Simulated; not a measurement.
# Charge state −1 of Al_C in C (Fd-3m), part 2 of 2

One charge state (−1) of a substitutional impurity in C (Fd-3m), run in a cell of 128 host atoms with 1 C taken out and 1 Al put in.

Plane-wave PAW DFT, PBEsol; relaxation and single points of a defect supercell at fixed charge in a uniform background.

So far: The structure; Relaxing the atoms, PBEsol.

**3. Single point on the relaxed structure**

Level of this step: plane-wave PAW DFT, PBEsol; single point of a charged defect supercell on the structure relaxed with PBEsol; PAW set soft_1.

The relaxed structure is kept and the sampling changed to a 2×2×2 shifted mesh. This run also reports how far each state near the gap is spread.

The sampling is now a 2×2×2 shifted mesh.

Input file qm1.point/input.yaml:

```yaml
crystal:
  checkpoint: "../qm1.relax.run"
  host: checkpoint
total_charge: -1
basis:
  ecutwfc: 420
  xc_grid: 2
hamiltonian:
  xc: pbesol
  pseudopotentials: { kind: paw, paw: { folder: soft_1 }, xc_functional: pbe }
kpoints:
  mp_grid: { grid: [2, 2, 2], shift: [0.5, 0.5, 0.5] }
scf:
  occupations: { method: fermi_dirac, width: 0.01 }
  max_iter: 80
output:
  forces: true
  eigenvalues: true
  charged_corrections:
    epsilon: 5.87
    static_epsilon: 5.87
    defect_position: [0.5, 0.5, 0.5]
  eigenstates: { localisation: true }
  populations: true
  band_densities: [{ bands: [v1, v1] }, { bands: [c1, c1] }]
  write_density: true
  write_potential: true
  volumetric_format: npy
checkpoint:
  read: "../qm1.relax.run"
  write: "../qm1.point.run"
  compress: false
  write_wavefunctions: false
  write_every: 100000
```

Launch:

```sh
$ dft run input.yaml --threads 4 --pin off --max-ram 7536MiB --backend cpu --events-out ev --progress --plain --runs-dir out
```

Numbers of over 12 decimals in the logs are rounded to 6 here.

Log:

```text
[...]
Warning: at least one further symmetry operation maps every atom of the structure, as the run holds it, onto an atom to within 2.98e-5 (fractional), and is not used: no operation is sought that the atoms, as the run holds them, miss by more than 2.00e-5, [...]
crystal.checkpoint: the structure is that of <dir>, a `relax` run, at its step 6: its result, under pbesol at a charge of -1 e; 128 atoms read, 0 with a starting moment; crystal.structure_sha256 for this input is
[...]
Crystal: 128 atoms, lattice volume = 718.100 Å³
Basis set: ecut = 420 eV, 14163 PW (Γ), exchange–correlation on 144×144×144 points (8 copies of the dense FFT grid, shifted against one another)
Bands: 384, of which v1, the nominal top of the filled ones, is band 256 counted from 1 (255 counted from 0)
Symmetry: 1 space group operations
[...]
k-points: 4 of 8 (time reversal used)
[...]
iter 1 solved again at ethr=4.83e-6 eV; its pass at ethr=3.10e-3 eV (dr2=2.47e-2 eV) is discarded
[...]
SCF iter   6: F=-31829.378024 eV  HF=-31829.378024 eV  |F-HF|=6.36e-9  |Δ(HF+E_count)|=   3.30e-9  Δρ=1.77e-6  dr2=1.54e-8  ethr=1.95e-11  ⟨swp⟩=14.0  Hψ=9710  notcnv=0
SCF 1 converged in 6 iterations: F = -31829.378024 eV  dr2 = 1.54e-8
[...]
SCF converged after 6 iterations
Free energy (F): -31829.378024 eV
[...]
Internal energy: -31829.378024 eV  (E = F + TS)
E sigma→0 (E₀):  -31829.378024 eV
Fermi energy:    16.041252 eV
[...]
--- Forces (eV/Å), atoms counted from 1 ---
  atom   1  C      0.03302845     0.03517134     0.03444819
  atom   2  C     -0.03365179    -0.03330387    -0.03446622
  [... 51 atoms left out ...]
  atom  54  C     -0.05372490    -0.01491728    -0.01489741
  atom  55  C      0.00806382     0.04906657     0.05835320
  [... 22 atoms left out ...]
  atom  78  C     -0.00856806    -0.06768268    -0.01887892
  atom  79  C      0.04176175     0.01745581     0.05685774
  [... 4 atoms left out ...]
  atom  84  C     -0.00633844    -0.01896211    -0.06150066
  atom  85  Al     0.05687477     0.07201414     0.06968108
  atom  86  C     -0.08430274    -0.09591541    -0.09455540
  atom  87  C      0.04093829     0.04943371    -0.02593424
  [... 5 atoms left out ...]
  atom  93  C      0.04350543    -0.02650201     0.04908515
  [... 23 atoms left out ...]
  atom 117  C     -0.03102199     0.04851295     0.04577181
  [... 11 atoms left out ...]
  max |Σ_I F_I| component: 1.96e-5 eV/Å
--- Charged-cell corrections in eV (Makov–Payne, q = -1.000 e, ε = 5.870) ---
[...]
E_corr1          = +0.395605  (monopole, q²α_M/2εL)
[...]
--- Band table (eV) ---
[...]
[... further k-points left out ...]
--- Löwdin populations: 128 sites ---
  site symbol       q [e]
     0      C      3.9922
     1      C      3.9927
  [... 51 atoms left out ...]
    53      C      4.3819
    54      C      3.9796
  [... 22 atoms left out ...]
    77      C      4.3818
    78      C      3.9796
  [... 4 atoms left out ...]
    83      C      4.3818
    84     Al      1.9247
    85      C      4.3803
    86      C      3.9796
  [... 5 atoms left out ...]
    92      C      3.9796
  [... 23 atoms left out ...]
   116      C      3.9796
  [... 11 atoms left out ...]
  spilling = 0.003276 (of n_electrons = 512.000000)
--- Band densities, each state counted as filled ---
  window                                       electrons  max residual (eV)  cut levels
  bands: [v1, v1]                               2.000000             2.2e-9           0
  bands: [c1, c1]                               2.000000             1.9e-4           1
```

Elapsed: 2.3 min, on 4 threads of Arm Neoverse V1, shared host; peak memory 4.7 GiB; 8.7 min of CPU time.

Under PBEsol at a 2×2×2 shifted mesh the largest force component on this structure is 0.10 eV/Å.

States next to the filling edge at the first k-point, on the run's own zero (eigenstates.tsv). The participation number counts the atoms that a state is spread over, of 128; bands count from 0.

| spin | band | energy (eV) | occupation | participation | largest share on | share |
| --- | --- | --- | --- | --- | --- | --- |
| both | 250 | 12.626 | 2.00 | 106.1 | C86 | 0.03 |
| both | 251 | 13.038 | 2.00 | 91.9 | C54 | 0.05 |
| both | 252 | 13.039 | 2.00 | 91.8 | C78 | 0.04 |
| both | 253 | 13.893 | 2.00 | 9.0 | C86 | 0.30 |
| both | 254 | 14.178 | 2.00 | 12.5 | C54 | 0.24 |
| both | 255 | 14.180 | 2.00 | 12.4 | C78 | 0.19 |
| both | 256 | 18.065 | 0.00 | 112.2 | C53 | 0.01 |
| both | 257 | 18.066 | 0.00 | 112.2 | C76 | 0.01 |
| both | 258 | 18.121 | 0.00 | 118.7 | C94 | 0.01 |
| both | 259 | 18.121 | 0.00 | 118.6 | C118 | 0.01 |
| both | 260 | 18.123 | 0.00 | 116.7 | C43 | 0.02 |

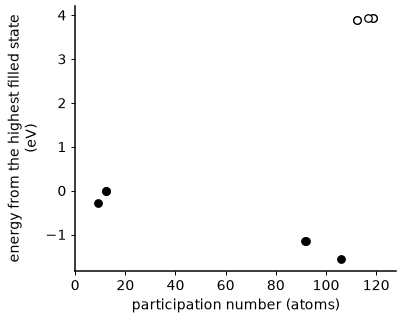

States next to the filling edge at the first k-point: energy against spread. Filled marks are occupied, open marks empty.

Under PBEsol at the first k-point of a 2×2×2 shifted mesh, the highest filled state is spread over 12 of 128 atoms, and the lowest empty one, 3.89 eV above it, is spread over 112 of 128 atoms.

Löwdin populations of the atoms near the centre, and their excess over far atoms of the same element, which can also hold differences between inequivalent host sites (the log counts sites from 0):

| atom | distance from the centre (Å) | electrons | excess |
| --- | --- | --- | --- |
| Al85 | 0.01 | 1.925 | - |
| C86 | 1.77 | 4.380 | 0.388 |
| C78 | 1.77 | 4.382 | 0.389 |
| C54 | 1.77 | 4.382 | 0.389 |
| C84 | 1.77 | 4.382 | 0.389 |
| C87 | 2.55 | 3.980 | -0.013 |
| C117 | 2.55 | 3.980 | -0.013 |
| C93 | 2.55 | 3.980 | -0.013 |

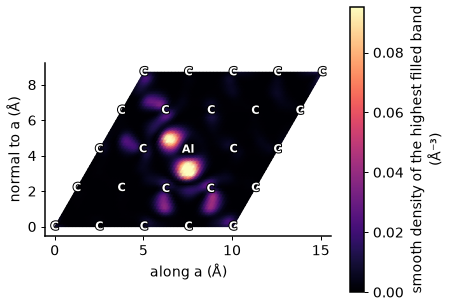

Smooth density of the highest filled band in the ac plane at fractional y = 0.500, through the centre, with atoms of C and Al within 0.45 Å of it.

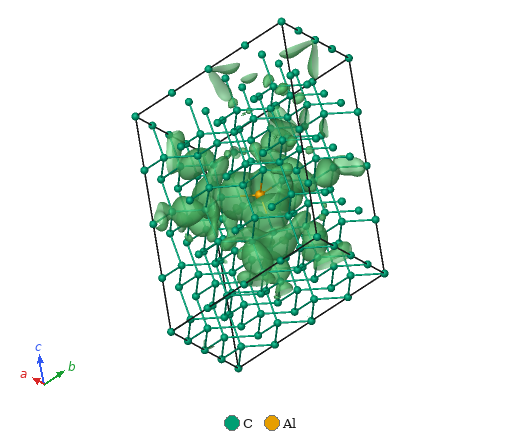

Surface of smooth density of the highest filled band = 0.0093 Å⁻³, which holds about 70 % of the integral of its size. Bonds to atoms that aren't drawn are left out.

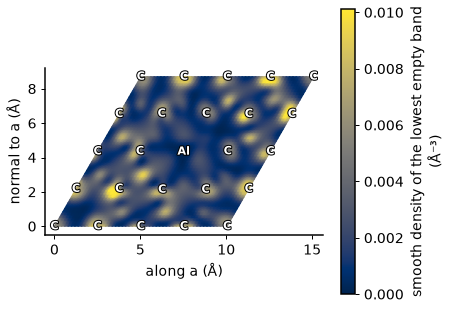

Smooth density of the lowest empty band in the ac plane at fractional y = 0.500, through the centre, with atoms of C and Al within 0.45 Å of it.

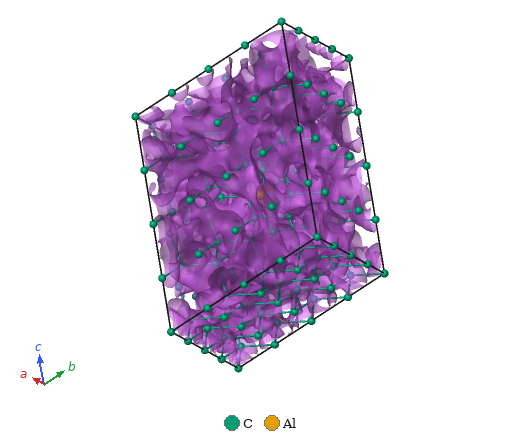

Surface of smooth density of the lowest empty band = 0.0026 Å⁻³, which holds about 70 % of the integral of its size. Bonds to atoms that aren't drawn are left out.

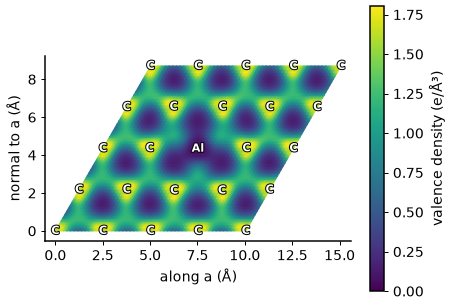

Valence density in the ac plane at fractional y = 0.500, through the centre, with atoms of C and Al within 0.45 Å of it. It is the smooth field of the valence electrons, not physical close to the nuclei.

From the caveats of place-levels on the PBEsol run of this state at a 2×2×2 shifted mesh, each cut to its opening words:

- charge −1: it parts from the run at its places by a charge that spreads by about 1.5 Å along one vector (1.4 Å or more is wide), by its potential at epsilon 5.87, taken [...]

**4. What came out**

```
charge                                                                 : −1
total moment                                                           : none, the run has no spin polarisation
energy gained in the first finished relaxation of this state as set up : 13.33 eV, from the randomly displaced start
largest displacement from the ideal sites                              : 0.23 Å
neighbours of Al85                                                     : C 1.77, C 1.77, C 1.77, C 1.77, C 2.55, C 2.55, C 2.55, C 2.55, C 2.56, C 2.56, C 2.56, C 2.56, C 2.56, C 2.56 Å
move of Al85 off its site                                              : 0.00 Å
highest filled state at the first k-point                              : spread over 12 of 128 atoms
lowest empty state at the first k-point                                : 3.89 eV above it, spread over 112 of 128 atoms
```

In words: At charge −1 the cell relaxes by 13.33 eV from its start (a figure that depends in part on that start) in its first finished relaxation; after the last one (PBEsol) atoms stand up to 0.23 Å from the ideal sites; at the first k-point the highest filled state is spread over 12 of 128 atoms and the lowest empty one lies 3.89 eV above it. place-levels (PBEsol) holds charge −1 at 0 μB, and puts (0/−1) at 0.77 eV above the valence top, with a gap of 4.02 eV. The energy fell by 13.327 eV from the randomly displaced start; against the sites as typed, C54 ends farthest off, by 0.23 Å, once the mean shift is taken out. Against a neutral run at the same places, place-levels reads the difference in charge as wide (1.53 Å where it is widest against the cell, wide from 1.42 Å); the carrier so read can be that of either run. What this leaves open: PBEsol makes the gap too small and tends to spread out bound carriers.

[Logs are printed without paths, hosts, clocks, repeated set-up lines and the standing remarks that a program may print on its own settings, such as how far it seeks lower states.]

[Hosts, paths, dates, database ids (printed as entryN), source tags and the programs' standing remarks are cut or masked in the printed files.]

[A defect's name tells the site on which it was built; relaxed atoms can leave that site.]

[For some hosts the program warned that the k-mesh of the response run may be too coarse for force constants and the static dielectric constant; such warnings are not shown here.]
